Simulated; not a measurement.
**InGaN₂: a line through a two-coordinate scan**

One line of a two-coordinate grid on InGaN2 (P3m1, No. 156; 4 atoms in the cell): lattice constant c is varied, at lattice constant a (and b) = 3.345 Å.

Method: DFT PBE, scalar-relativistic, plane waves, PAW.

1 further run of the same task is left out (set aside as unsound or not needed).

## (1) The structure to begin with

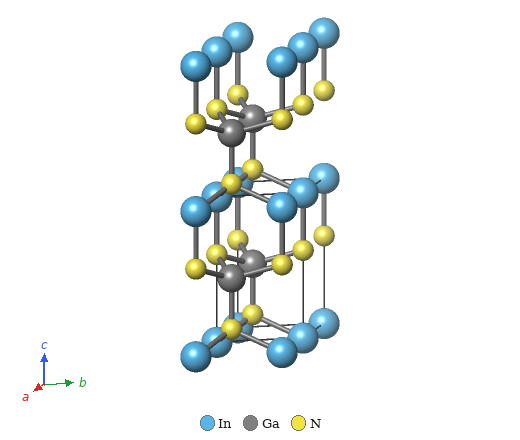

Start, viewed slightly off an axis; indium blue, gallium grey, nitrogen yellow. 2×1×2 cells are drawn. Atoms on the faces are drawn again on the opposite ones.

Coordinates:

```cif
data_structure
_symmetry_space_group_name_H-M 'P 1'
_symmetry_Int_Tables_number 1
_cell_length_a 3.3964
_cell_length_b 3.3964
_cell_length_c 5.5611
_cell_angle_alpha 90.000
_cell_angle_beta 90.000
_cell_angle_gamma 120.000
_cell_volume 55.56
loop_
_atom_site_label
_atom_site_type_symbol
_atom_site_fract_x
_atom_site_fract_y
_atom_site_fract_z
_atom_site_occupancy
In1 In 0.00000 0.00000 0.99776 1
Ga1 Ga 0.66667 0.33333 0.49552 1
N1 N 0.66667 0.33333 0.14556 1
N2 N 0.00000 0.00000 0.60276 1
```

It goes back to an entry of the Materials Project, which need not be the stable form.

This cell was relaxed beforehand with the same method: volume 13.89 Å³/atom, gap on the mesh 0.22 eV.

## (2) Plan of the line

The energy is mapped over the lattice constants a and c of the conventional cell.

The axes are (1) lattice constant a (and b): 5 values from 3.295 to 3.498 Å; (2) lattice constant c: 5 values from 5.116 to 6.006 Å.

Nothing else is relaxed (fractional coordinates fixed). Energies count from the relaxed crystal. Points are written as (first, second).

## (3) Grid point (3.345 Å, 5.116 Å)

input.yaml

```yaml
crystal:
  lattice:
    - [3.3455, 0.0, 0.0]
    - [-1.67275, 2.8972879883, 0.0]
    - [0.0, 0.0, 5.1162]
  atoms:
    - { symbol: In, position: [0.0, 0.0, 0.9977563084] }
    - { symbol: Ga, position: [0.6666666667, 0.3333333333, 0.4955191218] }
    - { symbol: "N", position: [0.6666666667, 0.3333333333, 0.145558828] }
    - { symbol: "N", position: [0.0, 0.0, 0.6027647418] }
basis:
  ecutwfc: 520.0
kpoints:
  mp_grid: { grid: [12, 12, 6] }
hamiltonian:
  xc: pbe
  pseudopotentials: { kind: paw, paw: { folder: soft_1 } }
scf:
  occupations: { method: gaussian, width: 0.03 }
output:
  forces: true
  stress: true
  eigenvalues: true
```

On the command line:

```sh
dft run input.yaml --threads 1 --pin off --max-ram 2048MiB --backend cpu --events-out ev --progress --plain --runs-dir out
```

Log (excerpt; [...] marks lines left out):

```text
Warning: RAYON_NUM_THREADS=1 ignored (pool sized by the plan → 1); use --threads N
[...]
Pseudopotentials: kind: paw
Pseudopotential: In, paw, valence charge 13, recommended cutoff 420 eV (normal), <dir>
Pseudopotential: Ga, paw, valence charge 13, recommended cutoff 420 eV (normal), <dir>
Pseudopotential: N, paw, valence charge 5, recommended cutoff 420 eV (normal), <dir>
Functional definition: PBE
[...]
Crystal: 4 atoms, lattice volume = 49.591 Å³
Basis set: ecut = 520 eV, 1363 PW (Γ), exchange–correlation on 50×50×80 points (8 copies of the dense FFT grid, shifted against one another)
Bands: 22, of which v1, the nominal top of the filled ones, is band 18 counted from 1 (17 counted from 0)
Symmetry: 6 space group operations
Space group: P3m1 (ITA 156), of the structure as read, at distance tolerance 3.7e-5 Å
k-points: 100 of 864 (time reversal used)
[...]
SCF iter   1: F=—  HF=-10150.307196 eV  |F-HF|=—  |Δ(HF+E_count)|=         —  Δρ=1.04e-1  dr2=5.83e0  ethr=3.10e-3  ⟨swp⟩=5.3  Hψ=9908  notcnv=0
[...]
SCF iter  10: F=-10148.749385 eV  HF=-10148.749385 eV  |F-HF|=1.05e-8  |Δ(HF+E_count)|=   4.81e-7  Δρ=5.09e-6  dr2=1.01e-8  ethr=2.78e-10  ⟨swp⟩=5.4  Hψ=10311  notcnv=0
[...]
SCF converged after 10 iterations
Free energy (F): -10148.749385 eV
[...]
E sigma→0 (E₀):  -10148.749385 eV
Fermi energy:    11.393670 eV
[...]
--- Forces (eV/Å), atoms counted from 1 ---
  atom   1  In     0.00000000     0.00000000     1.15180596
  atom   2  Ga    -0.00000000     0.00000000     1.78127326
  atom   3  N      0.00000000    -0.00000000    -1.62209645
  atom   4  N      0.00000000     0.00000000    -1.31096342
[...]
--- Stress (GPa, compression-positive) ---
       12.711031       0.000000       0.000000
       -0.000000      12.711031       0.000000
        0.000000       0.000000      43.452756
  P = ⅓ Tr σ = 22.9583 GPa (229.583 kbar)
--- Band table (eV; the first three rows and the last of 100) ---
  k-point 0: bands = ["-5.0278", "-4.4726", "-2.7232", "-2.7232", "-2.7101", "-2.5804", "-2.5804", "-2.3821", "-2.3821", "-1.9676", "-1.9676", "-0.3084", "4.1090", "9.4543", "9.4543", "10.8205", "10.9778", "10.9778", "11.8088", "14.3739", "19.4410", "20.0639"]
[...]
```

It took 33 s on 1 thread of Arm Neoverse N1, shared host; peak memory 0.43 GiB.

On the map this point reads 143 meV/atom.

## (4) The run at (3.345 Å, 5.339 Å)

input.yaml: that of step 3 with these lines changed.

```diff
@@ -4,3 +4,3 @@
     - [-1.67275, 2.8972879883, 0.0]
-    - [0.0, 0.0, 5.1162]
+    - [0.0, 0.0, 5.3386]
   atoms:
```

On the command line:

```sh
dft run input.yaml --threads 1 --pin off --max-ram 2048MiB --backend cpu --events-out ev --progress --plain --runs-dir out
```

Log (excerpt; [...] marks lines left out):

```text
Warning: RAYON_NUM_THREADS=1 ignored (pool sized by the plan → 1); use --threads N
[...]
[... 5 set-up lines as earlier in the session ...]
[...]
Crystal: 4 atoms, lattice volume = 51.746 Å³
Basis set: ecut = 520 eV, 1387 PW (Γ), exchange–correlation on 50×50×80 points (8 copies of the dense FFT grid, shifted against one another)
Bands: 22, of which v1, the nominal top of the filled ones, is band 18 counted from 1 (17 counted from 0)
[... 2 set-up lines as earlier in the session ...]
k-points: 100 of 864 (time reversal used)
[...]
SCF iter   1: F=—  HF=-10150.531726 eV  |F-HF|=—  |Δ(HF+E_count)|=         —  Δρ=9.68e-2  dr2=5.26e0  ethr=3.10e-3  ⟨swp⟩=5.3  Hψ=9879  notcnv=0
[...]
SCF iter  10: F=-10149.159444 eV  HF=-10149.159444 eV  |F-HF|=8.68e-9  |Δ(HF+E_count)|=   4.74e-7  Δρ=6.07e-6  dr2=1.54e-8  ethr=2.78e-10  ⟨swp⟩=5.5  Hψ=10314  notcnv=0
[...]
SCF converged after 10 iterations
Free energy (F): -10149.159444 eV
[...]
E sigma→0 (E₀):  -10149.159444 eV
Fermi energy:    10.633017 eV
[...]
--- Forces (eV/Å), atoms counted from 1 ---
  atom   1  In    -0.00000000     0.00000000     0.20198042
  atom   2  Ga     0.00000000     0.00000000     0.59507866
  atom   3  N     -0.00000000     0.00000000    -0.40919607
  atom   4  N      0.00000000     0.00000000    -0.38785019
[...]
--- Stress (GPa, compression-positive) ---
        8.936996       0.000000       0.000000
        0.000000       8.936996       0.000000
       -0.000000       0.000000      18.930616
  P = ⅓ Tr σ = 12.2682 GPa (122.682 kbar)
--- Band table (eV; the first three rows and the last of 100) ---
[... band rows left out ...]
[...]
```

Wall time 35 s (1 thread of Arm Neoverse N1, shared host); peak memory 0.44 GiB.

On the map this point reads 40 meV/atom.

## (5) Grid point (3.345 Å, 5.561 Å)

input.yaml: that of step 4 with these lines changed.

```diff
@@ -4,3 +4,3 @@
     - [-1.67275, 2.8972879883, 0.0]
-    - [0.0, 0.0, 5.3386]
+    - [0.0, 0.0, 5.5610569433]
   atoms:
```

On the command line:

```sh
dft run input.yaml --threads 1 --pin off --max-ram 2048MiB --backend cpu --events-out ev --progress --plain --runs-dir out
```

Log (excerpt; [...] marks lines left out):

```text
Warning: RAYON_NUM_THREADS=1 ignored (pool sized by the plan → 1); use --threads N
[...]
[... 5 set-up lines as earlier in the session ...]
[...]
Crystal: 4 atoms, lattice volume = 53.903 Å³
Basis set: ecut = 520 eV, 1449 PW (Γ), exchange–correlation on 50×50×90 points (8 copies of the dense FFT grid, shifted against one another)
Bands: 22, of which v1, the nominal top of the filled ones, is band 18 counted from 1 (17 counted from 0)
[... 1 set-up line as earlier in the session ...]
Space group: P3m1 (ITA 156), of the structure as read, at distance tolerance 3.8e-5 Å
k-points: 100 of 864 (time reversal used)
[...]
SCF iter   1: F=—  HF=-10150.520282 eV  |F-HF|=—  |Δ(HF+E_count)|=         —  Δρ=9.08e-2  dr2=4.81e0  ethr=3.10e-3  ⟨swp⟩=5.2  Hψ=9860  notcnv=0
[...]
SCF iter   9: F=-10149.291707 eV  HF=-10149.291707 eV  |F-HF|=6.66e-9  |Δ(HF+E_count)|=   2.20e-7  Δρ=5.08e-6  dr2=1.35e-8  ethr=2.78e-10  ⟨swp⟩=5.3  Hψ=10104  notcnv=0
[...]
SCF converged after 9 iterations
Free energy (F): -10149.291707 eV
[...]
E sigma→0 (E₀):  -10149.291707 eV
Fermi energy:    9.911432 eV
[...]
--- Forces (eV/Å), atoms counted from 1 ---
  atom   1  In    -0.00000000     0.00000000    -0.27639415
  atom   2  Ga     0.00000000     0.00000000    -0.05934455
  atom   3  N      0.00000000     0.00000000     0.25852826
  atom   4  N      0.00000000     0.00000000     0.07720891
[...]
--- Stress (GPa, compression-positive) ---
        5.964704       0.000000       0.000000
        0.000000       5.964704       0.000000
        0.000000       0.000000       1.762401
  P = ⅓ Tr σ = 4.5639 GPa (45.639 kbar)
--- Band table (eV; the first three rows and the last of 100) ---
[... band rows left out ...]
[...]
```

Wall time 35 s (1 thread of Arm Neoverse N1, shared host); peak memory 0.44 GiB.

Energy on the map's scale: 7 meV/atom.

## (6) A run with other settings

input.yaml: that of step 5 with these lines changed.

```diff
@@ -19,5 +19,7 @@
   occupations: { method: gaussian, width: 0.03 }
+  convergence: { dr2_threshold: 0.0 }
+  max_iter: 75
 output:
   forces: true
+  eigenvalues: true
   stress: true
-  eigenvalues: true
```

On the command line:

```sh
dft run input.yaml --threads 1 --pin off --max-ram 2048MiB --backend cpu --events-out ev --progress --plain --runs-dir out
```

Log:

```text
Error: invalid value for `scf.convergence.dr2_threshold`: must be finite and > 0; got 0 eV
```

It took 0.04 s on 1 thread of Arm Neoverse N1, shared host; peak memory 0.03 GiB.

## (7) Diagnosis

Nothing was computed: the input was turned down at the start. Its message: «invalid value for `scf.convergence.dr2_threshold`: must be finite and > 0; got 0 eV»

Look at the input: scf.convergence.dr2_threshold is 0.0. A value lies outside the range that the key allows.

Remedy: delete scf.convergence.dr2_threshold (the default then holds).

## (8) Point (3.345 Å, 5.784 Å)

input.yaml: that of step 5 with these lines changed.

```diff
@@ -4,3 +4,3 @@
     - [-1.67275, 2.8972879883, 0.0]
-    - [0.0, 0.0, 5.5610569433]
+    - [0.0, 0.0, 5.7835]
   atoms:
```

On the command line:

```sh
dft run input.yaml --threads 1 --pin off --max-ram 2048MiB --backend cpu --events-out ev --progress --plain --runs-dir out
```

Log (excerpt; [...] marks lines left out):

```text
Warning: RAYON_NUM_THREADS=1 ignored (pool sized by the plan → 1); use --threads N
[...]
[... 5 set-up lines as earlier in the session ...]
[...]
Crystal: 4 atoms, lattice volume = 56.059 Å³
Basis set: ecut = 520 eV, 1521 PW (Γ), exchange–correlation on 50×50×90 points (8 copies of the dense FFT grid, shifted against one another)
Bands: 22, of which v1, the nominal top of the filled ones, is band 18 counted from 1 (17 counted from 0)
[... 2 set-up lines as earlier in the session ...]
k-points: 100 of 864 (time reversal used)
[...]
SCF iter   1: F=—  HF=-10150.346922 eV  |F-HF|=—  |Δ(HF+E_count)|=         —  Δρ=8.56e-2  dr2=4.46e0  ethr=3.10e-3  ⟨swp⟩=5.2  Hψ=9824  notcnv=0
[...]
SCF iter   9: F=-10149.230824 eV  HF=-10149.230824 eV  |F-HF|=1.18e-8  |Δ(HF+E_count)|=   2.84e-7  Δρ=4.91e-6  dr2=1.22e-8  ethr=2.78e-10  ⟨swp⟩=5.4  Hψ=10010  notcnv=0
[...]
SCF converged after 9 iterations
Free energy (F): -10149.230824 eV
[...]
E sigma→0 (E₀):  -10149.230795 eV
Entropy (-TS):   -0.000058 eV (-0.015 meV/atom)
Fermi energy:    9.234785 eV
[...]
--- Forces (eV/Å), atoms counted from 1 ---
  atom   1  In    -0.00000000     0.00000000    -0.43376910
  atom   2  Ga    -0.00000000     0.00000000    -0.34003936
  atom   3  N      0.00000000     0.00000000     0.54676047
  atom   4  N      0.00000000     0.00000000     0.22704717
[...]
--- Stress (GPa, compression-positive) ---
        3.609577       0.000000       0.000000
        0.000000       3.609577       0.000000
        0.000000       0.000000     -10.022896
  P = ⅓ Tr σ = -0.9346 GPa (-9.346 kbar)
--- Band table (eV; the first three rows and the last of 100) ---
[... band rows left out ...]
[...]
```

It took 34 s on 1 thread of Arm Neoverse N1, shared host; peak memory 0.45 GiB.

On the map this point reads 23 meV/atom.

## (9) The run at (3.345 Å, 6.006 Å)

input.yaml: that of step 8 with these lines changed.

```diff
@@ -4,3 +4,3 @@
     - [-1.67275, 2.8972879883, 0.0]
-    - [0.0, 0.0, 5.7835]
+    - [0.0, 0.0, 6.0059]
   atoms:
```

On the command line:

```sh
dft run input.yaml --threads 1 --pin off --max-ram 2048MiB --backend cpu --events-out ev --progress --plain --runs-dir out
```

Log (excerpt; [...] marks lines left out):

```text
Warning: RAYON_NUM_THREADS=1 ignored (pool sized by the plan → 1); use --threads N
[...]
[... 5 set-up lines as earlier in the session ...]
[...]
Crystal: 4 atoms, lattice volume = 58.214 Å³
Basis set: ecut = 520 eV, 1571 PW (Γ), exchange–correlation on 50×50×90 points (8 copies of the dense FFT grid, shifted against one another)
Bands: 22, of which v1, the nominal top of the filled ones, is band 18 counted from 1 (17 counted from 0)
[... 1 set-up line as earlier in the session ...]
Space group: P3m1 (ITA 156), of the structure as read, at distance tolerance 3.9e-5 Å
k-points: 100 of 864 (time reversal used)
[...]
SCF iter   1: F=—  HF=-10150.064866 eV  |F-HF|=—  |Δ(HF+E_count)|=         —  Δρ=8.12e-2  dr2=4.18e0  ethr=3.10e-3  ⟨swp⟩=5.3  Hψ=9851  notcnv=0
[...]
SCF iter   9: F=-10149.038853 eV  HF=-10149.038853 eV  |F-HF|=1.37e-8  |Δ(HF+E_count)|=   2.87e-7  Δρ=4.14e-6  dr2=9.01e-9  ethr=2.78e-10  ⟨swp⟩=5.3  Hψ=9798  notcnv=0
[...]
SCF converged after 9 iterations
Free energy (F): -10149.038853 eV
[...]
E sigma→0 (E₀):  -10149.038824 eV
Entropy (-TS):   -0.000059 eV (-0.015 meV/atom)
Fermi energy:    8.751043 eV
[...]
--- Forces (eV/Å), atoms counted from 1 ---
  atom   1  In     0.00000000     0.00000000    -0.36911802
  atom   2  Ga    -0.00000000     0.00000000    -0.36818573
  atom   3  N      0.00000000     0.00000000     0.57212901
  atom   4  N      0.00000000     0.00000000     0.16518164
[...]
--- Stress (GPa, compression-positive) ---
        1.710993      -0.000000      -0.000000
        0.000000       1.710993       0.000000
       -0.000000       0.000000     -17.977067
  P = ⅓ Tr σ = -4.8517 GPa (-48.517 kbar)
--- Band table (eV; the first three rows and the last of 100) ---
[... band rows left out ...]
[...]
```

Wall time 36 s (1 thread of Arm Neoverse N1, shared host); peak memory 0.45 GiB.

That is 71 meV/atom from the zero.

## (10) What came out

```
lattice constant c (Å)  step  energy (meV/atom)  slope (meV/atom per Å)  pressure (GPa)  band gap on the k-mesh (eV)  largest force on an atom (eV/Å)
                 5.116     3                143                    −657            23.0                         0.83                             1.78
                 5.339     4                 40                    −286            12.3                         0.59                             0.59
                 5.561     5                  7                     −27             4.6                         0.30                             0.28
                 5.784     8                 23                     152            −0.9                         0.00                             0.55
                 6.006     9                 71                     272            −4.9                         0.00                             0.57
```

Energies count from the relaxed crystal. Slopes come from the forces (and the stress, where the cell changes), not from differences of energies.

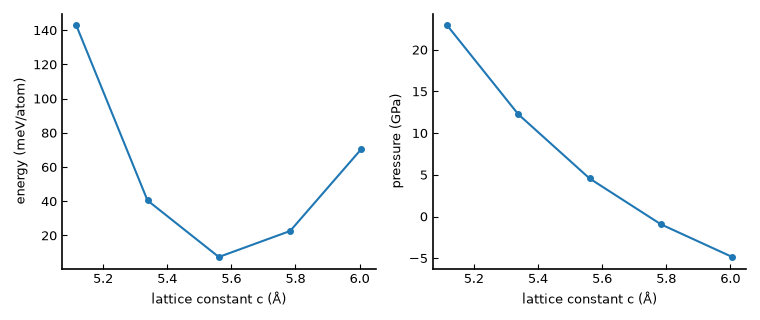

Energy and pressure along the line.

| run | outcome |
| --- | --- |
| step 6, run with dr2_threshold 0.0 (against step 5) | refused |

In words: The lowest point of the line is at 5.561 Å, 7 meV/atom from the zero. Energies and slopes round the minimum, fitted together, put the minimum at 5.5889 Å, with a curvature of about 920 meV/atom per Å². The well is lopsided: two grid steps out, the energy rises by 136 meV/atom towards smaller values and 63 meV/atom towards larger ones. The highest point computed, at 5.116 Å, lies 136 meV/atom above the lowest. The gap on the mesh reads zero on part of the line; semilocal functionals close small gaps early. This is one cut through a surface in two coordinates; the map's lowest point lies off it. With the other coordinates free, the energies away from the reference would be the same or lower. The gap on the mesh closes on part of the grid. The final runs have no spin polarisation, so no magnetic state was tried and one may lie lower.
